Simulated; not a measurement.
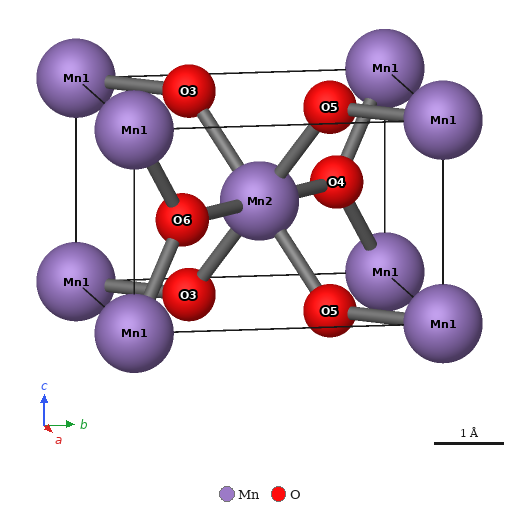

Fig. 1: The structure (ball-and-stick view of the cell of the calculation, seen slightly off an axis; atoms are numbered from 1 in the order of the input). Near neighbours in the crystal (not all of them lie inside the picture): Mn has 6 O at 1.96 to 2.01 Å; O has 3 Mn at 1.96 to 2.01 Å.

Single-point calculation, with input and output: MnO$_{2}$

System: MnO$_{2}$ (6 atoms in the cell).
Method: DFT, PBE, plane waves, PAW, Ueff = 3.9 eV on Mn d, spin-polarised.

The structure derives from an entry of the Crystallography Open Database. Figures and captions count atoms from 1; the log counts them from 0 in places.

Output:
```
Mn: projections on atomic orbitals take those of the free atom [Ne] 3s2 3p6 3d5 4s2, of charge +0.00 (hamiltonian.pseudopotentials.projection_atoms); the dataset's partial waves leave at most 9.0e-7 of an orbital's norm unspanned inside its sphere
O: projections on atomic orbitals take those of the free atom [He] 2s2 2p4, of charge +0.00 (hamiltonian.pseudopotentials.projection_atoms); the dataset's partial waves leave at most 1.9e-8 of an orbital's norm unspanned inside its sphere
Engine: dft, aarch64-unknown-linux-gnu
Pseudopotentials: kind: paw
Pseudopotential: Mn, paw, valence charge 15, recommended cutoff 420 eV (normal), Mn.paw
Pseudopotential: O, paw, valence charge 6, recommended cutoff 420 eV (normal), O.paw
Functional definition: PBE
  parameter kappa = 0.804
  parameter beta = 0.06672455060314922
  exchange = pbe_x(kappa = kappa, mu = beta*pi^2/3)
  correlation = pbe_c(beta = beta)
Crystal: 6 atoms, lattice volume = 64.278 Å³
Basis set: ecut = 420 eV, 1251 PW (Γ), exchange–correlation on 108×108×72 points (8 copies of the dense FFT grid, shifted against one another)
Bands: 37, of which v1, the nominal top of the filled ones, is band 27 counted from 1 (26 counted from 0)
Symmetry: 16 space group operations
Space group: P42/mnm (ITA 136), of the structure as read, at distance tolerance 4.0e-5 Å
Magnetic group: BNS 136.495 (UNI 1155), of the structure as read, at distance tolerance 4.0e-5 Å
k-points: 105 of 768
Non-local potential: Mn, projectors of the file, l = 0: 3, l = 1: 2, l = 2: 3, l = 3: 1
Non-local potential: O, projectors of the file, l = 0: 2, l = 1: 2, l = 2: 1
PAW form: soft (Blöchl's): semilocal exchange-correlation on the pseudo side does not see the compensation charge
PAW one-centre angular grid: Mn, 590 points (default); XC on 64 Gauss nodes
PAW one-centre angular grid: O, 110 points (default); XC on 64 Gauss nodes
Initial density: superposition of atomic densities (chi_scale 0.1, normalization cell, long waves kept (reshape's long-wave potential 0.00 eV rms))
Starting moments: Σ|m| = 6.1 μB on 2 of 6 sites
Initial wavefunctions: pseudopotential atomic-orbital guess
Functional: x = pbe(κ = 0.804, μ = 0.2195149727645171), c = pbe(β = 0.06672455060314922)
SCF iter   1: F=—  HF=-10063.902161 eV  |F-HF|=—  |Δ(HF+E_count)|=         —  Δρ=1.62e-1 (↑1.62e-1 ↓1.14e-1)  dr2=4.76e1  dr2_m=5.49e-1  M=5.949 μB ∫|m|=6.564 μB  β_m=1.00  ethr=3.10e-3  ⟨swp⟩=5.6  Hψ=26503  notcnv=0
preconditioner: auto → Kerker (q_TF=auto, 2.650 Å⁻¹)  [metal: Δε(μ)=0.003 eV  Ē_g=10.736 eV  σ=0.100 eV  W_gap=0.02  n_scr=18 (ndim 8)  ℏωp=28.6 eV  f_vac=0.000  D(μ)=7.66/eV (n_scr^D=112)]
spin=Collinear: Kerker preconditioning applied to the charge; magnetization (m = ρ↑ − ρ↓) channel mixes plain (no charge-response kernel on spin).
SCF iter   2: F=—  HF=-10061.358162 eV  |F-HF|=—  |Δ(HF+E_count)|=    2.54e0  Δρ=8.34e-2 (↑5.31e-2 ↓8.34e-2)  dr2=7.22e0  dr2_m=5.66e-1  M=6.000 μB ∫|m|=7.382 μB  β_m=1.00  ethr=3.10e-3  ⟨swp⟩=3.3  Hψ=18367  notcnv=0  defer=433
SCF iter   3: F=—  HF=-10061.104052 eV  |F-HF|=—  |Δ(HF+E_count)|=   2.54e-1  Δρ=3.73e-2 (↑2.14e-2 ↓3.73e-2)  dr2=1.19e0  dr2_m=8.99e-2  M=6.007 μB ∫|m|=7.824 μB  β_m=1.00  ethr=3.10e-3  ⟨swp⟩=2.8  Hψ=14875  notcnv=0  defer=541
SCF iter   4: F=—  HF=-10061.852881 eV  |F-HF|=—  |Δ(HF+E_count)|=   7.49e-1  Δρ=4.68e-2 (↑4.68e-2 ↓2.18e-2)  dr2=2.56e0  dr2_m=1.26e-1  M=6.104 μB ∫|m|=8.168 μB  β_m=1.00  ethr=2.20e-3  ⟨swp⟩=3.0  Hψ=16230  notcnv=0  defer=548
SCF iter   5: F=—  HF=-10061.704846 eV  |F-HF|=—  |Δ(HF+E_count)|=   1.48e-1  Δρ=8.80e-3 (↑8.80e-3 ↓5.19e-3)  dr2=7.72e-2  dr2_m=7.14e-3  M=6.006 μB ∫|m|=8.075 μB  β_m=0.30  ethr=2.20e-3  ⟨swp⟩=2.7  Hψ=13335  notcnv=0  defer=507
SCF iter   6: F=—  HF=-10061.863093 eV  |F-HF|=—  |Δ(HF+E_count)|=   1.58e-1  Δρ=5.07e-3 (↑5.07e-3 ↓4.17e-3)  dr2=3.53e-2  dr2_m=3.72e-3  M=6.007 μB ∫|m|=8.089 μB  β_m=1.00  ethr=1.43e-4  ⟨swp⟩=2.0  Hψ=9135  notcnv=0  defer=505
SCF iter   7: F=—  HF=-10061.942299 eV  |F-HF|=—  |Δ(HF+E_count)|=   7.92e-2  Δρ=2.23e-3 (↑2.23e-3 ↓1.45e-3)  dr2=1.18e-3  dr2_m=1.29e-3  M=6.012 μB ∫|m|=8.144 μB  β_m=1.00  ethr=6.54e-5  ⟨swp⟩=2.0  Hψ=10425  notcnv=0  defer=505
SCF iter   8: F=—  HF=-10061.980511 eV  |F-HF|=—  |Δ(HF+E_count)|=   3.82e-2  Δρ=6.49e-4 (↑3.98e-4 ↓6.49e-4)  dr2=3.98e-4  dr2_m=5.01e-5  M=6.010 μB ∫|m|=8.152 μB  β_m=1.00  ethr=2.19e-6  ⟨swp⟩=2.0  Hψ=15339  notcnv=0  defer=505
SCF iter   9: F=—  HF=-10062.002272 eV  |F-HF|=—  |Δ(HF+E_count)|=   2.18e-2  Δρ=4.60e-4 (↑3.46e-4 ↓4.60e-4)  dr2=2.45e-4  dr2_m=1.80e-5  M=6.010 μB ∫|m|=8.156 μB  β_m=0.30  ethr=7.38e-7  ⟨swp⟩=2.0  Hψ=12828  notcnv=0  defer=505
Mixer restart at iter 9: flushing history
spin-set hold released at iteration 9 (site moments contracting): the magnetisation degrees of freedom join the quasi-Newton model from the next iteration; the mixer history was flushed
SCF iter  10: F=—  HF=-10062.013839 eV  |F-HF|=—  |Δ(HF+E_count)|=   1.16e-2  Δρ=4.90e-4 (↑3.70e-4 ↓4.90e-4)  dr2=2.93e-4  dr2_m=3.09e-5  M=6.010 μB ∫|m|=8.157 μB  β_m=0.65  ethr=4.54e-7  ⟨swp⟩=2.2  Hψ=12047  notcnv=0  defer=505
SCF iter  11: F=—  HF=-10062.026327 eV  |F-HF|=—  |Δ(HF+E_count)|=   1.25e-2  Δρ=2.79e-4 (↑2.79e-4 ↓2.54e-4)  dr2=6.59e-5  dr2_m=1.20e-5  M=6.010 μB ∫|m|=8.156 μB  β_m=0.74  ethr=4.54e-7  ⟨swp⟩=2.1  Hψ=13131  notcnv=0  defer=505
SCF iter  12: F=—  HF=-10062.026363 eV  |F-HF|=—  |Δ(HF+E_count)|=   3.65e-5  Δρ=4.92e-4 (↑4.92e-4 ↓1.43e-4)  dr2=2.51e-4  dr2_m=2.44e-5  M=6.010 μB ∫|m|=8.149 μB  β_m=0.63  ethr=1.22e-7  ⟨swp⟩=2.0  Hψ=12684  notcnv=0  defer=505  recentre
SCF iter  13: F=—  HF=-10062.026339 eV  |F-HF|=—  |Δ(HF+E_count)|=   2.38e-5  Δρ=1.35e-4 (↑6.43e-5 ↓1.35e-4)  dr2=8.38e-6  dr2_m=3.54e-6  M=6.010 μB ∫|m|=8.150 μB  β_m=0.81  ethr=1.22e-7  ⟨swp⟩=2.5  Hψ=12436  notcnv=0  defer=505
SCF iter  14: F=—  HF=-10062.026346 eV  |F-HF|=—  |Δ(HF+E_count)|=   6.68e-6  Δρ=6.82e-5 (↑6.82e-5 ↓4.82e-5)  dr2=1.16e-6  dr2_m=1.88e-6  M=6.010 μB ∫|m|=8.147 μB  β_m=0.91  ethr=1.55e-8  ⟨swp⟩=2.4  Hψ=12175  notcnv=0  defer=505
SCF iter  15: F=—  HF=-10062.026348 eV  |F-HF|=—  |Δ(HF+E_count)|=   1.71e-6  Δρ=6.20e-5 (↑6.20e-5 ↓1.44e-5)  dr2=3.07e-6  dr2_m=3.60e-7  M=6.010 μB ∫|m|=8.144 μB  β_m=0.95  ethr=2.16e-9  ⟨swp⟩=2.5  Hψ=12592  notcnv=0  defer=505
SCF iter  16: F=—  HF=-10062.026348 eV  |F-HF|=—  |Δ(HF+E_count)|=   4.82e-8  Δρ=2.05e-5 (↑2.05e-5 ↓5.26e-6)  dr2=2.57e-7  dr2_m=5.52e-8  M=6.010 μB ∫|m|=8.143 μB  β_m=0.98  ethr=2.16e-9  ⟨swp⟩=2.2  Hψ=10427  notcnv=0  defer=505
iter 17 met the thresholds in force, and the SCF goes on: an eigenvalue changes by 0.80 meV, over its tolerance of 0.50 meV (output.eigenvalues, Limitations)
SCF iter  17: F=-10062.026348 eV  HF=-10062.026348 eV  |F-HF|=3.79e-8  |Δ(HF+E_count)|=  9.00e-10  Δρ=6.68e-6 (↑6.68e-6 ↓2.90e-6)  dr2=4.88e-8  dr2_m=2.88e-9  M=6.010 μB ∫|m|=8.143 μB  β_m=0.99  ethr=1.85e-10  ⟨swp⟩=9.9  Hψ=33410  notcnv=0
SCF iter  18: F=-10062.026348 eV  HF=-10062.026348 eV  |F-HF|=2.15e-9  |Δ(HF+E_count)|=   2.99e-9  Δρ=1.20e-6 (↑1.01e-6 ↓1.20e-6)  dr2=2.62e-9  dr2_m=7.00e-11  M=6.010 μB ∫|m|=8.143 μB  ethr=9.04e-11  ⟨swp⟩=2.0  Hψ=19116  notcnv=0
SCF 1 converged in 18 iterations: F = -10062.026348 eV  dr2 = 2.62e-9
  greatest PAW one-centre occupation: 1.000 electrons in one spin orbital (limit 2), on the Mn atom at site 1 (counted from 0), in its partial waves of l = 0
```

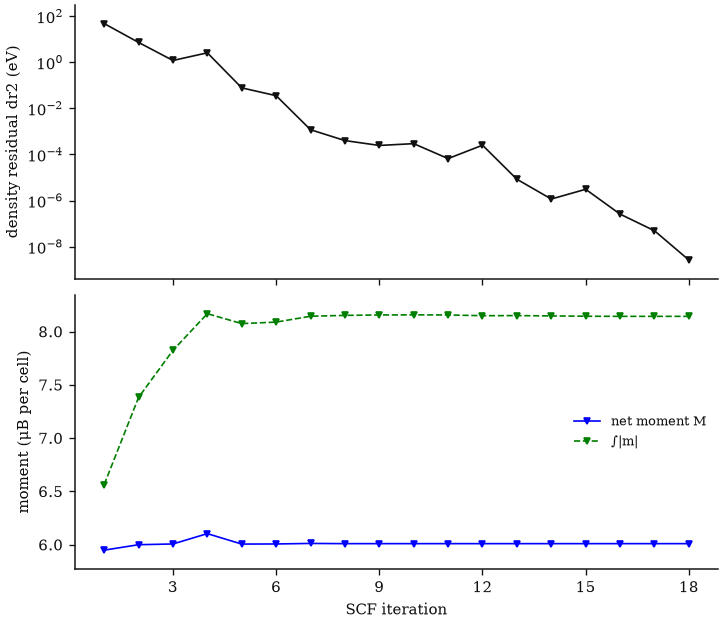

Fig. 2: Convergence of the self-consistent field: density residual dr2 and magnetic moment against the SCF iteration. The residual falls unevenly and jumps up by a factor of two or more 3 times on the way down. The net moment goes from 5.9 to 6.0 μB per cell.

```
SCF converged after 18 iterations
an eigenvalue changed by more than its tolerance at an iteration that met the thresholds in force, so the SCF went on 1 time: the last check found none over its tolerance
Magnetization: 6.0103 μB (30.0052 up, 23.9948 down)
Absolute magnetization: 8.1432 μB (∫|ρ↑−ρ↓|, with the PAW one-centre terms)
Spin contamination: 0.6944 ħ² per cell (⟨S²⟩ above its minimum at these occupations)
Per-site moments (μB) at R_I (Å): [(3.0849626502877294, 0.8101588964706591), (3.08496265028773, 0.8101588964706591), (-0.2506875770085852, 0.8101588964706591), (-0.25068757700858535, 0.8101588964706591), (-0.250687577008585, 0.8101588964706592), (-0.25068757700858496, 0.8101588964706591)]
Free energy (F): -10062.026348 eV
Harris-Foulkes:  -10062.026348 eV  (|F-HF|=2.15e-9)
Internal energy: -10062.010341 eV  (E = F + TS)
E sigma→0 (E₀):  -10062.018344 eV
Entropy (-TS):   -0.016007 eV (-2.668 meV/atom)
Fermi energy:    8.068126 eV
--- Per-component energies (eV) ---
  E_band       = -703.165664
  E_kinetic    = 1283.094443
  E_local      = -5817.853260  (includes V_loc(G=0)·N_el)
  E_nonlocal   = 671.103078
  E_hartree    = 2276.965204
  E_xc         = -516.196278
  E_vxc        = -659.108660  (∫ρ·V_xc dr)
  E_hubbard    = 4.260157  (on-site DFT+U / exact-exchange correction)
  E_vhub       = -10.821580  (the Hubbard potential's part of the band-sum identity)
  E_paw        = -3223.776842  (= ΣΔE_a)
  E_vpaw       = -723.507230  (= ΣTr[D̂ρ^β])
  E_aug_tail   = 0.000009  (compensation charges beyond the density's cutoff)
  E_ewald      = -4739.606851
  E_smearing   = -0.016007  (= −TS)
  E_closure    = -0.000000  (closes the sum)
  Σ components = -10062.026348   (vs F -10062.026348, Δ=0.00e0)
--- Forces (eV/Å), atoms counted from 1 ---
  atom   1  Mn     0.00000000    -0.00000000     0.00000000
  atom   2  Mn     0.00000000     0.00000000     0.00000000
  atom   3  O     -0.00029442    -0.00029442     0.00000000
  atom   4  O      0.00029442    -0.00029442     0.00000000
  atom   5  O      0.00029442     0.00029442     0.00000000
  atom   6  O     -0.00029442     0.00029442     0.00000000
  max |Σ_I F_I| component: 5.20e-18 eV/Å
--- Stress (GPa, compression-positive) ---
      -11.054204       0.000000       0.000000
        0.000000     -11.054204       0.000000
        0.000000       0.000000     -11.067038
  P = ⅓ Tr σ = -11.0585 GPa (-110.585 kbar)
--- Band table (eV; the first three rows and the last of 210) ---
  k-point 0 ↑: bands = ["-73.8576", "-73.8566", "-42.5243", "-42.5204", "-42.5107", "-42.5107", "-42.4916", "-42.4916", "-10.2032", "-8.7765", "-8.3801", "-8.3801", "0.8663", "1.4027", "1.7727", "2.7444", "2.7444", "3.6604", "3.9161", "3.9161", "4.0138", "4.8283", "5.3300", "5.3300", "5.6702", "6.9507", "7.2905", "7.2977", "7.8983", "7.8983", "8.3836", "10.4407", "10.4407", "10.7392", "14.9622", "18.7022", "18.7022"]
  k-point 1 ↑: bands = ["-73.8573", "-73.8563", "-42.5281", "-42.5243", "-42.5101", "-42.5101", "-42.4914", "-42.4914", "-10.1480", "-8.7595", "-8.3921", "-8.3921", "0.9570", "1.4744", "1.8273", "2.7029", "2.7029", "3.6628", "3.8879", "3.8879", "3.9572", "4.7025", "5.4360", "5.4563", "5.4563", "7.1195", "7.1969", "7.2842", "7.8959", "7.8959", "8.3194", "10.2869", "10.2869", "10.6500", "15.2158", "18.9635", "18.9635"]
  k-point 2 ↑: bands = ["-73.8565", "-73.8555", "-42.5383", "-42.5348", "-42.5084", "-42.5084", "-42.4910", "-42.4910", "-9.9894", "-8.7183", "-8.4248", "-8.4248", "1.2183", "1.6822", "1.9859", "2.5974", "2.5974", "3.6636", "3.7838", "3.8545", "3.8545", "4.2943", "5.1218", "5.7441", "5.7441", "6.6989", "7.2468", "7.6096", "7.8683", "7.8683", "8.1391", "9.9353", "9.9353", "10.3837", "15.8947", "19.6456", "19.6456"]
  k-point 104 ↓: bands = ["-69.9166", "-69.9166", "-38.7896", "-38.7896", "-38.6249", "-38.6249", "-38.6235", "-38.6235", "-9.1517", "-9.1517", "-8.9170", "-8.9170", "2.7215", "2.7215", "3.5379", "3.5379", "4.5635", "4.5635", "5.1364", "5.1364", "7.0815", "7.0815", "7.1506", "7.1506", "11.2485", "11.2485", "11.5180", "11.5180", "11.5805", "11.5805", "12.0409", "12.0409", "12.3279", "12.3279", "19.9100", "19.9100", "21.0005"]
Occupation matrices written to [file]
```

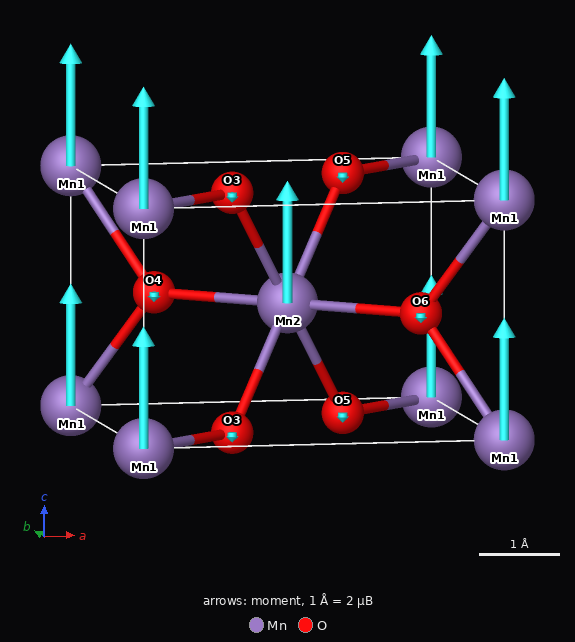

Fig. 3: Magnetic moments of the sites as teal arrows (ball-and-stick view of the cell of the calculation, seen slightly off an axis; atoms are numbered from 1 in the order of the input); small moments hardly show. The run is collinear, so the axis drawn is arbitrary. Site moments: Mn1, Mn2 (3.08 μB); all 4 O atoms (−0.25 μB). They are counted near the atoms and needn't add up to the moment of the cell.

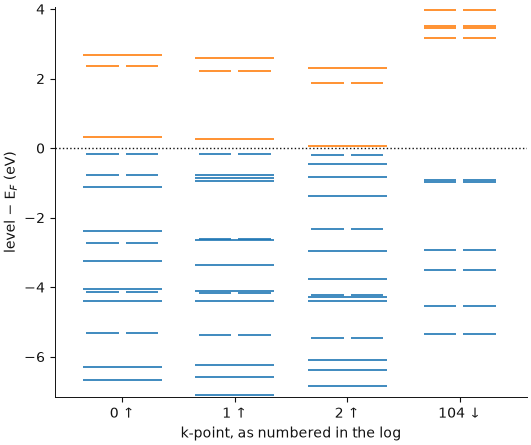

Fig. 4: Kohn–Sham levels near the Fermi level (dotted) at the few k-points that the log prints; levels within 0.02 eV of each other stand side by side. The system is metallic on the full mesh.

The run was set up as follows.

Input file:
```yaml
crystal:
  lattice:
    - [4.6086905891, 0.0, 0.0]
    - [0.0, 4.6086905891, 0.0]
    - [0.0, 0.0, 3.0262872241]
  atoms:
    - { symbol: Mn, position: [0.0, 0.0, 0.0], spin: 3.05 }
    - { symbol: Mn, position: [0.5, 0.5, 0.5], spin: 3.05 }
    - { symbol: O, position: [0.3078901593, 0.3078901593, 0.0] }
    - { symbol: O, position: [0.1921098407, 0.8078901593, 0.5] }
    - { symbol: O, position: [0.6921098407, 0.6921098407, 0.0] }
    - { symbol: O, position: [0.8078901593, 0.1921098407, 0.5] }
basis:
  ecutwfc: 420
  ecutrho_ratio: 12
kpoints:
  mp_grid: { grid: [8, 8, 12] }
hamiltonian:
  xc: pbe
  hubbard: { sites: [{ species: Mn, l: d, u_eff: 3.9 }] }
scf:
  occupations: { method: gaussian, width: 0.1 }
output:
  forces: true
  eigenvalues: true
  stress: true
magnetization:
  spin_polarized: true
```

Launched with:
```bash
dft run input.yaml --threads 2 --pin off --max-ram 5120MiB --backend cpu --events-out ev --progress --plain --runs-dir out
```

Summary:

- outcome: converged
- space group (tolerance 0.01 Å): P4₂/mnm (136)
- electrons treated: 54
- free energy: −10062.0263 eV
- Fermi energy: 8.068 eV
- gap on the k-point mesh: none (metallic)
- net moment of the cell: 6.01 μB
- integrated absolute moment: 8.14 μB
- pressure: −11.06 GPa
- largest force (length of the vector): under 0.001 eV/Å
- hardware: 2 threads of Arm Neoverse V1, 24 GiB of memory available, shared host
- wall time: 39 s (CPU time 76 s)
- peak memory: 0.88 GiB

Notes:

Settings chosen away from the usual ones: basis.ecutrho_ratio set to 12. The cell is under a tension of 11.1 GPa at this level, so it is not at its equilibrium volume.
